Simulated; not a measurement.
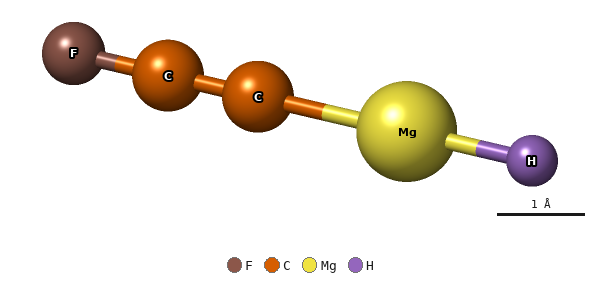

The structure as given in the input (ball-and-stick view, seen at a tilt). Sticks mark near contacts. Bond lengths as drawn: C–C 1.21 Å, C–F 1.27 Å, C–Mg 2.01 Å and H–Mg 1.69 Å.

## Single-point calculation, with input and output: C₂HFMg

The run: single-point calculation of C₂HFMg. Method and program: RHF-CCSD(T), frozen core/def2-TZVPP.

The geometry comes from this level: PBE0-D4/def2-TZVP.

The input
```yaml
crystal:
  periodic: [false, false, false]
  atoms:
    - {symbol: F, position_ang: [1.104693, -1.282445, 1.366231]}
    - {symbol: C, position_ang: [0.239691, -0.735262, 0.607568]}
    - {symbol: C, position_ang: [-0.584545, -0.213915, -0.115342]}
    - {symbol: Mg, position_ang: [-1.948966, 0.648906, -1.311256]}
    - {symbol: H, position_ang: [-3.099047, 1.376006, -2.319056]}
basis:
  gaussian: {orbitals: def2-TZVPP}
correlation: {method: ccsd_t}
```

Launch command:
```bash
dft run in.yaml --threads 2 --pin off --events-out ev --progress --plain --max-ram 4352MiB
```

Output
```
Functional definition: HF
  name "HF"
  cite "Fock, Z. Phys. 61, 126 (1930) doi:10.1007/BF01340294"
  parent pbe
  exchange = exact_x
  correlation = 0
957 factors; integrals over basis functions are off by at most 8.7e-4 eV
mean field evaluation 1: about -10210.7885 eV, gradient 3.0e1 eV
mean field evaluation 2: about -10210.9932 eV, gradient 3.0e1 eV
mean field evaluation 4: about -10213.4423 eV, gradient 4.6e0 eV
mean field evaluation 8: about -10213.5226 eV, gradient 3.3e-1 eV
mean field evaluation 16: about -10212.6425 eV, gradient 1.6e1 eV
mean field -10213.52306392 eV, -375.3400496246 hartree, gradient 3.9e-6 eV, S^2 0.000000; 0 other end points of the search recorded, 0 dependent functions left out
4 core orbitals not correlated: weight in the atoms' cores, before any rotation towards them, 1.000 or more for the frozen orbitals, at most 0.000 for the correlated occupied ones
reference -10213.52306392 eV, -375.3400496246 hartree; 13, 13 occupied and 122, 122 virtual orbitals, 957 factors
second order -20.22216006 eV of doubles, -0.00000000 eV of singles
cycle   1  -20.08806322 eV  change    1.3e-1 eV  update   1.0e-1
cycle   2  -20.55627581 eV  change   -4.7e-1 eV  update   3.3e-2
cycle   3  -20.66859585 eV  change   -1.1e-1 eV  update   1.6e-2
cycle   4  -20.66220902 eV  change    6.4e-3 eV  update   4.6e-3
cycle   5  -20.66162960 eV  change    5.8e-4 eV  update   1.9e-3
cycle   6  -20.66299084 eV  change   -1.4e-3 eV  update   4.9e-4
cycle   7  -20.66304282 eV  change   -5.2e-5 eV  update   1.5e-4
cycle   8  -20.66298664 eV  change    5.6e-5 eV  update   5.1e-5
cycle   9  -20.66298579 eV  change    8.5e-7 eV  update   1.9e-5
```

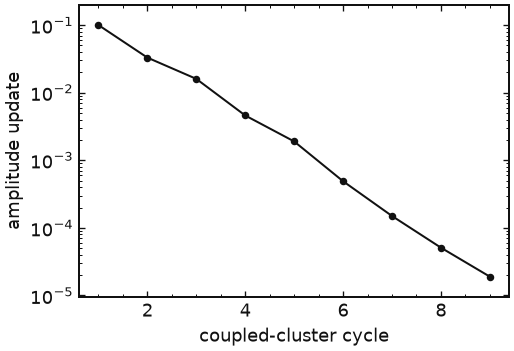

Convergence of the coupled-cluster equations: amplitude update against the coupled-cluster cycle. The residual falls at every step.

```
perturbative correction -0.74272548 eV, -0.0272946579 hartree
Total energy: -10234.92877519 eV, -376.1266950044 hartree
```

Summary

| quantity | value |
| --- | --- |
| outcome | converged |
| total energy | −10234.9288 eV |
| mean-field energy | −10213.5231 eV |
| CCSD correlation | −20.6630 eV |
| (T) correction | −0.7427 eV |
| T1 diagnostic | 0.012 |
| SCF solution under orbital rotations | stable |
| hardware | 2 threads of Arm Neoverse V1, 95 GiB of memory available, shared host |
| wall time | 27 s (CPU time 51 s) |
| peak memory | 0.92 GiB |
